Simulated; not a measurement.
# SrH2O2 (model structure) sheet: optical absorption, part 2 of 2

Wanted: the polarisability per area and the absorbance of a SrH2O2 (model structure) sheet. The structure is a model built here, which may or may not match a known phase.

DFT, PBE, plane-wave PAW, default files, scalar-relativistic, independent-particle optical response without local fields.

So far: The starting structure; Relaxation.

## 3. Ground state and bands

The self-consistent density comes first; it also tells whether there is a gap, which decides the occupations and the need for a Drude term.

This step: DFT, PBE, plane-wave PAW, default files, scalar-relativistic, ground state.

The cell differs from the one that the last finished run ended in (c 32.606 → 19.300 Å).

input.yaml reads:

```yaml
crystal:
  lattice:
    - [3.9111373387, 0.0, 0.0]
    - [-1.9555686693, 3.387144293, 0.0]
    - [0.0, 0.0, 19.3]
  atoms:
    - { symbol: Sr, position: [0.6666666667, 0.3333333333, 0.5] }
    - { symbol: O, position: [0.0, 0.0, 0.5612829212] }
    - { symbol: O, position: [0.3333333333, 0.6666666667, 0.4387170788] }
    - { symbol: H, position: [0.0, 0.0, 0.6114180911] }
    - { symbol: H, position: [0.3333333333, 0.6666666667, 0.3885819089] }
kpoints:
  mp_grid: { grid: [8, 8, 1] }
  band_path:
    path:
      - [0.0, 0.0, 0.0]
      - [0.5, 0.0, 0.0]
      - [0.33333333, 0.33333333, 0.0]
      - [0.0, 0.0, 0.0]
    npoints: 20
scf:
  occupations: { method: fermi_dirac, width: 0.05 }
  n_extra_bands: 9
hamiltonian:
  xc: pbe
  pseudopotentials: { kind: paw }
output:
  forces: true
  stress: true
  populations: true
  write_bands: true
```

Launch:

```console
dft run input.yaml --threads 4 --pin off --max-ram 8192MiB --backend cpu --events-out ev --progress --plain --runs-dir out
```

Numbers of over 12 decimals in the logs are rounded to 6 here.

Output:

```text
[...]
Crystal: 5 atoms, lattice volume = 255.678 Å³
Basis set: ecut = 420 eV, 5033 PW (Γ), exchange–correlation on 54×54×270 points (8 copies of the dense FFT grid, shifted against one another)
Bands: 21, of which v1, the nominal top of the filled ones, is band 12 counted from 1 (11 counted from 0)
Symmetry: 12 space group operations
[...]
k-points: 10 of 64
[...]
SCF iter   1: F=—  HF=-4714.987079 eV  |F-HF|=—  |Δ(HF+E_count)|=         —  Δρ=1.68e-3  dr2=5.71e-3  ethr=1.77e-3  ⟨swp⟩=8.8  Hψ=1581  notcnv=0  defer=5
[...]
SCF iter   7: F=-4714.988855 eV  HF=-4714.988855 eV  |F-HF|=9.49e-9  |Δ(HF+E_count)|=   1.28e-7  Δρ=2.00e-6  dr2=9.13e-9  ethr=4.17e-10  ⟨swp⟩=12.6  Hψ=1281  notcnv=0
SCF 1 converged in 7 iterations: F = -4714.988855 eV  dr2 = 9.13e-9
[...]
NSCF: frozen V_eff on 61 k-points
SCF converged after 7 iterations
Free energy (F): -4714.988855 eV
[...]
Internal energy: -4714.988855 eV  (E = F + TS)
E sigma→0 (E₀):  -4714.988855 eV
Fermi energy:    -1.142643 eV
[...]
--- Forces (eV/Å), atoms counted from 1 ---
  atom   1  Sr    -0.00000000    -0.00000000     0.00000000
  atom   2  O      0.00000000     0.00000000    -0.00769404
  atom   3  O     -0.00000000     0.00000000     0.00769404
  atom   4  H      0.00000000     0.00000000     0.00784873
  atom   5  H     -0.00000000     0.00000000    -0.00784873
  max |Σ_I F_I| component: 2.35e-18 eV/Å
--- Stress (GPa, compression-positive) ---
        0.008584      -0.000000       0.000000
       -0.000000       0.008584       0.000000
       -0.000000       0.000000       0.008543
  P = ⅓ Tr σ = 0.0086 GPa (0.086 kbar)
--- Band table (eV; the first three rows and the last of 10) ---
  k-point 0: bands = [... 8 lower, -3.9405, -3.9405, -3.0466, -3.0466, 0.6700, 1.1234, 2.1076, 2.9792, ... 5 higher]
  k-point 1: bands = [... 8 lower, -3.8913, -3.8441, -3.2507, -3.0856, 0.9438, 1.2943, 2.3250, 3.1629, ... 5 higher]
  k-point 2: bands = [... 8 lower, -3.7805, -3.6784, -3.6521, -3.1690, 1.6303, 1.8267, 2.9565, 3.7140, ... 5 higher]
  k-point 9: bands = [... 8 lower, -4.0097, -3.7864, -3.6310, -3.2227, 3.9704, 4.0247, 4.1445, 4.4460, ... 5 higher]
--- Löwdin populations: 5 sites ---
  site symbol       q [e]
     0     Sr      8.2717
     1      O      7.0694
     2      O      7.0694
     3      H      0.6284
     4      H      0.6284
  spilling = 0.013863 (of n_electrons = 24.000000)
```

Run time: 1.8 s. Hardware: 4 threads of Intel Xeon Platinum 8488C (Sapphire Rapids), shared host; peak memory 0.66 GiB.

Read-outs, printed or worked out from the files:

```
free energy                  : -4714.9889 eV
Fermi energy                 : -1.143 eV
gap by band count            : 3.717 eV
electrons                    : 24
symmetry operations          : 12
gap on the k-mesh            : 3.717 eV
gap on the path              : 3.717 eV
least direct gap on the path : 3.717 eV
```

There is a gap, 3.72 eV on the path, so no carriers' term is needed. The cell is left with forces up to 0.01 eV/Å after its relaxation.

The electronic bands at the labelled points (eV, zero at the Fermi level; v1 is the highest filled band, c1 the lowest empty one):

```tsv
point	v4	v3	v2	v1	c1	c2	c3	c4
Γ	-2.80	-2.80	-1.90	-1.90	1.81	2.27	3.25	4.12
M	-3.06	-2.52	-2.32	-2.10	4.64	4.83	4.88	5.14
K	-2.80	-2.62	-2.62	-2.05	5.24	5.32	5.32	5.98
Γ	-2.80	-2.80	-1.90	-1.90	1.81	2.27	3.25	4.12
```

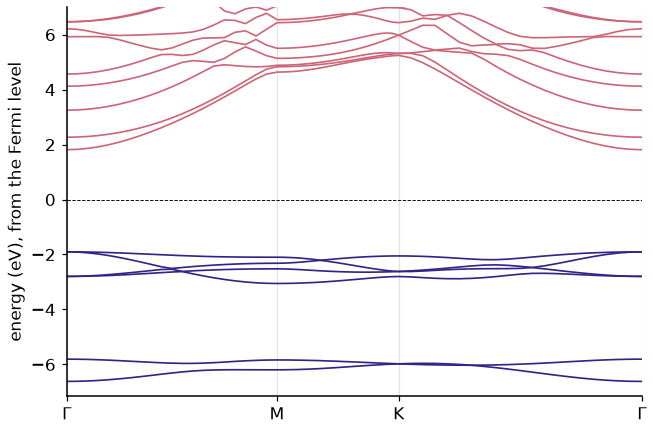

Electronic bands along the path; lines of filled and empty bands in two colours.

## 4. Spectrum

With the density converged, the vertical transitions are summed over the zone.

This step: DFT, PBE, plane-wave PAW, default files, scalar-relativistic, independent-particle optical response without local fields.

input.yaml, the sections that differ from step 3:

```yaml
kpoints:
  mp_grid: { grid: [8, 8, 1] }
scf:
  occupations: { method: fixed }
output:
  optics:
    e_range: [0, 10]
    de: 0.05
    sigma: 0.1
    nscf_kmesh: { grid: [12, 12, 1] }
    bands: { spectra_wanted_up_to: 10 }
# crystal, hamiltonian: as in step 3
```

Output:

```text
[...]
Crystal: 5 atoms, lattice volume = 255.678 Å³
Basis set: ecut = 420 eV, 5033 PW (Γ)
Bands: 17, of which v1, the nominal top of the filled ones, is band 12 counted from 1 (11 counted from 0)
Symmetry: 12 space group operations
[...]
k-points: 10 of 64
[...]
SCF iter   1: F=—  HF=-4714.987669 eV  |F-HF|=—  |Δ(HF+E_count)|=         —  Δρ=1.67e-3  dr2=5.36e-3  ethr=1.77e-3  ⟨swp⟩=5.2  Hψ=932  notcnv=0  defer=24
[...]
SCF iter  10: F=-4714.989012 eV  HF=-4714.989012 eV  |F-HF|=0.00e0  |Δ(HF+E_count)|=  4.64e-11  Δρ=1.12e-8  dr2=2.51e-13  ethr=1.00e-12  ⟨swp⟩=10.8  Hψ=1180  notcnv=0
SCF 1 converged in 10 iterations: F = -4714.989012 eV  dr2 = 2.51e-13
[...]
output.optics: what the bands over the 37 summed would add to eps1, eps2 and the energy-loss function is held between a lower and an upper bound (11 Lanczos steps). eps1, eps2 and their loss function (loss_summed_bands) are given on every row as the summed bands alone make them. Along an axis, on a row where the two bounds hold the loss function to about 1 % of the greater of itself and 0.5 % of |1/eps|, its cell (loss_completed) is given, with the completed eps1 and eps2 that it is formed of (a cell that is left empty reads nan in the table and null in the record). The two bounds hold it so along every axis on all 201 rows up to 10.000 eV. [rest of the remark cut]
SCF converged after 10 iterations
Free energy (F): -4714.989012 eV
[...]
Internal energy: -4714.989012 eV  (E = F + TS)
E sigma→0 (E₀):  -4714.989012 eV
Fermi energy:    -3.046502 eV
[...]
--- Band table (eV; the first three rows and the last of 10) ---
  k-point 0: bands = [... 8 lower, -3.9404, -3.9404, -3.0465, -3.0465, 0.6705, 1.1244, 2.0687, 2.9605, ... 1 higher]
  k-point 1: bands = [... 8 lower, -3.8912, -3.8440, -3.2506, -3.0855, 0.9443, 1.2953, 2.2856, 3.1447, ... 1 higher]
  k-point 2: bands = [... 8 lower, -3.7804, -3.6783, -3.6520, -3.1689, 1.6308, 1.8277, 2.9165, 3.6981, ... 1 higher]
  k-point 9: bands = [... 8 lower, -4.0096, -3.7863, -3.6309, -3.2226, 3.9709, 4.0258, 4.1451, 4.4467, ... 1 higher]
```

Elapsed: 8.1 s, on 4 threads; peak memory 1.1 GiB; 29 s of CPU time.

Numbers from this step:

| Quantity | Value |
| --- | --- |
| static polarisability along x | 0.6783 Å |
| onset (0.5 % absorbance, or the direct gap if higher) | 3.717 eV |
| strongest absorbance peak | 7.907 eV |
| peak absorbance | 5.313 % |
| least direct gap on the mesh | 3.717 eV |
| bands summed | 37 |
| spectra valid up to | 13.30 eV |
| program's estimate of the k-sum error in Im epsilon | 0.13 % |
| electrons in the f-sum | 10.95 |

The absorbance of the free sheet, E ∥ x or y has structure finer than the step of the table below, so its rows give means over 1 eV, whole bins alone (the curve runs from 0 to 10 eV). Peaks (eV: height): 7.2: 4.47, 7.9: 5.31.

Absorbance of the free sheet, E ∥ x or y against photon energy; means over each step:

```tsv
photon energy (eV)	absorbance of the free sheet, E ∥ x or y (%)
3	3.2e-5
4	0.693
5	0.891
6	1.04
7	3.29
8	3.81
9	2.83
```

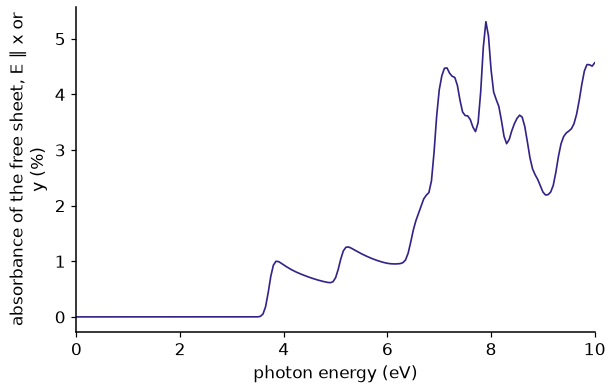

Absorbance of the free sheet, E ∥ x or y, plotted against photon energy.

The Im polarisability per area, E ∥ x or y has structure finer than the step of the table below, so its rows give means over 1 eV, whole bins alone (the curve runs from 0 to 10 eV). Peaks (eV: height): 3.9: 0.412, 5.2: 0.383, 7.1: 1.04, 7.9: 1.11.

Table of Im polarisability per area, E ∥ x or y by photon energy; means over each step:

```tsv
photon energy (eV)	Im polarisability per area, E ∥ x or y (Å)
3	1.4e-5
4	0.270
5	0.279
6	0.277
7	0.759
8	0.782
9	0.510
```

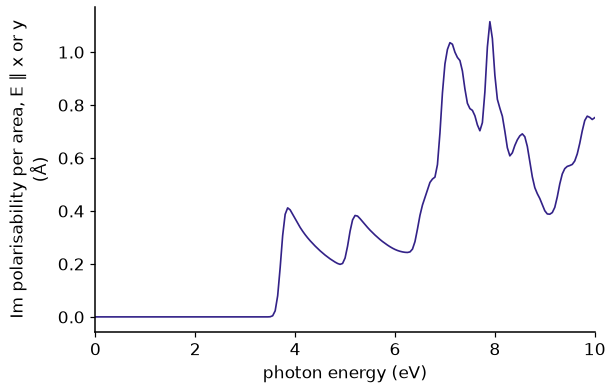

Im polarisability per area, E ∥ x or y, plotted against photon energy.

Table of Re polarisability per area, E ∥ x or y by photon energy:

```tsv
photon energy (eV)	Re polarisability per area, E ∥ x or y (Å)
0	0.678
1	0.688
2	0.723
3	0.812
4	0.831
5	0.902
6	0.830
7	1.14
8	0.291
9	0.419
10	0.590
```

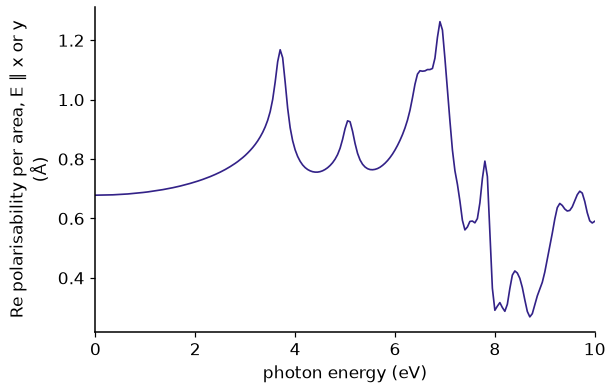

Re polarisability per area, E ∥ x or y against photon energy.

## 5. Static response with local fields

A static field by perturbation theory: the induced potential is included, and the Born charges come with it.

This step: DFT, PBE, plane-wave PAW, default files, scalar-relativistic, static field response by perturbation theory with local fields.

input.yaml, the sections that differ from step 4:

```yaml
crystal:
  lattice:
    - [3.9111373387, 0.0, 0.0]
    - [-1.9555686693, 3.387144293, 0.0]
    - [0.0, 0.0, 19.3]
  atoms:
    - { symbol: Sr, position: [0.6666666667, 0.3333333333, 0.5] }
    - { symbol: O, position: [0.0, 0.0, 0.5612829212] }
    - { symbol: O, position: [0.3333333333, 0.6666666667, 0.4387170788] }
    - { symbol: H, position: [0.0, 0.0, 0.6114180911] }
    - { symbol: H, position: [0.3333333333, 0.6666666667, 0.3885819089] }
  periodic: [true, true, false]
dielectric: {}
# kpoints, scf, hamiltonian: as in step 4
# output: removed
```

Output:

```text
[...]
Warning: crystal.symmetry: narrowed to the stabiliser of the run's FFT grids — unitary ops 12 → 6. A dielectric: run reduces its k-points by its symmetry operations and, unless it solves one direction alone, fills in the field directions that it does not solve by them, which is exact only for operations that map its FFT grids onto themselves: under any other, a row that it fills in would bear another direction's share of the grids' error, or an atom's Born charges a like atom's. Excluded: 6 operations. The run can therefore solve more perturbations, solve them on more k-points, or both, and cost more. [rest of the remark cut]
[...]
Crystal: 5 atoms, lattice volume = 429.241 Å³
Basis set: ecut = 420 eV, 8473 PW (Γ), exchange–correlation on 54×54×450 points (8 copies of the dense FFT grid, shifted against one another)
Bands: 17, of which v1, the nominal top of the filled ones, is band 12 counted from 1 (11 counted from 0)
Symmetry: 12 space group operations
k-points: 21 of 64 (irreducible under 2 space group operations, time reversal used)
[...]
SCF iter   1: F=—  HF=-4714.989030 eV  |F-HF|=—  |Δ(HF+E_count)|=         —  Δρ=1.21e-3  dr2=4.66e-3  ethr=1.77e-3  ⟨swp⟩=6.2  Hψ=2135  notcnv=0  defer=62
[...]
SCF iter   9: F=-4714.988944 eV  HF=-4714.988944 eV  |F-HF|=1.64e-11  |Δ(HF+E_count)|=  5.73e-11  Δρ=6.46e-8  dr2=3.21e-11  ethr=1.00e-12  ⟨swp⟩=16.8  Hψ=2659  notcnv=0
SCF 1 converged in 9 iterations: F = -4714.988944 eV  dr2 = 3.21e-11
[...]
DFPT response loops at Γ: preconditioner auto → none (the input reference at scf.mixing.eps_inf says where Resta's filter doesn't serve); β = 0.50; Broyden in place of MSR1
SCF converged after 9 iterations
Free energy (F): -4714.988944 eV
[...]
Internal energy: -4714.988944 eV  (E = F + TS)
E sigma→0 (E₀):  -4714.988944 eV
Fermi energy:    -5.003165 eV
[...]
--- Band table (eV; the first three rows and the last of 21) ---
  k-point 0: bands = [... 8 lower, -5.8970, -5.8970, -5.0032, -5.0032, -1.2844 (-1.2844°), -0.8400 (-0.8401°), 0.2013, 0.2703, ... 1 higher]
  k-point 1: bands = [... 8 lower, -5.8477, -5.8006, -5.2072, -5.0420, -1.0101 (-1.0101°), -0.6685 (-0.6685°), 0.4142, 0.4708, ... 1 higher]
  k-point 2: bands = [... 8 lower, -5.7370, -5.6350, -5.6086, -5.1255, -0.3232 (-0.3232°), -0.1345 (-0.1345°), 1.0389, 1.0755, ... 1 higher]
  k-point 20: bands = [... 8 lower, -5.9817, -5.6350, -5.5549, -5.2383, 1.1475 (1.1476°), 1.3193 (1.3193°), 2.2564 (2.2564°), 2.4160, ... 1 higher]
  ° read free of the cell's end (the report's vacuum.weakly_bound_levels)
--- Dielectric response (ions clamped): 2 representative field directions + reference, on 21 of 64 k-points (Σ response iterations 15) ---
  ε∞ (high-frequency dielectric tensor):
        1.248938     0.000000     0.000000
        0.000000     1.248938     0.000000
        0.000000     0.000000     1.098354
  α∞ (the layer's polarisability for a field applied outside it; Å, Gaussian; ε∞ is over the cell's 32.401 Å):
        0.641869     0.000000     0.000000
        0.000000     0.641869     0.000000
        0.000000     0.000000     0.253598
  Born effective charges Z* (e; rows j = field, columns β = displacement):
    site 0:
         2.48023    0.00000    0.00000
         0.00000    2.48023    0.00000
         0.00000    0.00000    0.82967
    site 1:
        -1.52471   -0.00000   -0.00000
        -0.00000   -1.52471   -0.00000
        -0.00000   -0.00000   -0.44172
    site 2:
        -1.52471   -0.00000   -0.00000
        -0.00000   -1.52471   -0.00000
        -0.00000   -0.00000   -0.44172
    site 3:
         0.28459    0.00000    0.00000
        -0.00000    0.28459    0.00000
         0.00000    0.00000    0.02689
    site 4:
         0.28459    0.00000    0.00000
        -0.00000    0.28459    0.00000
         0.00000    0.00000    0.02689
  Z* charge neutrality: 1.610e-5 e pre-enforcement
  k-mesh period / interband length: 31.3 Å / 1.08 Å = 28.92 at k = (0.0000, 0.0000, 0.0000), direct gap 3.719 eV — 14 or more, which is no proof of convergence; an axis of the mesh has one division: compare the results on two meshes, or along an axis of vacuum in a longer cell
```

Wall time 13 s (4 threads); peak memory 1.1 GiB; 46 s of CPU time.

Numbers from this step:

| Item | Value |
| --- | --- |
| static polarisability along x | 0.6419 Å |

Polarisability per area with local fields (Å):

```
0.6419 0.0000 0.0000
0.0000 0.6419 0.0000
0.0000 0.0000 0.2536
```

Diagonal elements. Born, by row:

```tsv
atom	Z*xx (e)	Z*yy (e)	Z*zz (e)
Sr1	2.48	2.48	0.83
O2	-1.525	-1.525	-0.442
O3	-1.525	-1.525	-0.442
H4	0.285	0.285	0.027
H5	0.285	0.285	0.027
```

The principal values of the polarisability per area with local fields are 0.2536, 0.6419 and 0.6419 Å.

## 6. What came out

```json
{
  "gap on the path": "3.72 eV",
  "least direct gap on the path": "3.72 eV",
  "static polarisability along x": "0.678 Å",
  "onset (0.5 % absorbance, or the direct gap if higher)": "3.72 eV",
  "strongest absorbance peak": "7.91 eV",
  "peak absorbance": "5.31 %",
  "static polarisability along x (static response with local fields)": "0.642 Å"
}
```

**Reading.** At this level (PBE, independent particles) the SrH2O2 sheet has a static in-plane polarisability of 0.68 Å (0.64 Å with local fields) and absorbs 0.0 % of green light at normal incidence. The gap on the path is direct, 3.72 eV. In the base run the highest peak of the absorbance is 5.3 % of normally incident light, at 7.91 eV (E ∥ x, up to 10 eV). With local fields and the functional's kernel the static response is 0.642 against 0.678 for independent particles (-5 %). In the base spectrum excitons and phonon-assisted transitions are missing, and so are local fields; PBE gaps are as a rule too small, which pulls the onset down and the polarisability up. In the base run ε includes the program's bounded estimate of what the bands above those summed add. In the base run the cell is 19.3 Å high, and the in-plane polarisability is (ε − 1) times that height over 4π; a run in another cell uses its own height.

[Logs are printed without paths, hosts, clocks, repeated set-up lines and the standing remarks that a program may print on its own settings, such as how far it seeks lower states.]

[Hosts, paths, dates, database ids (printed as entryN), source tags and the programs' standing remarks are cut or masked in the printed files.]
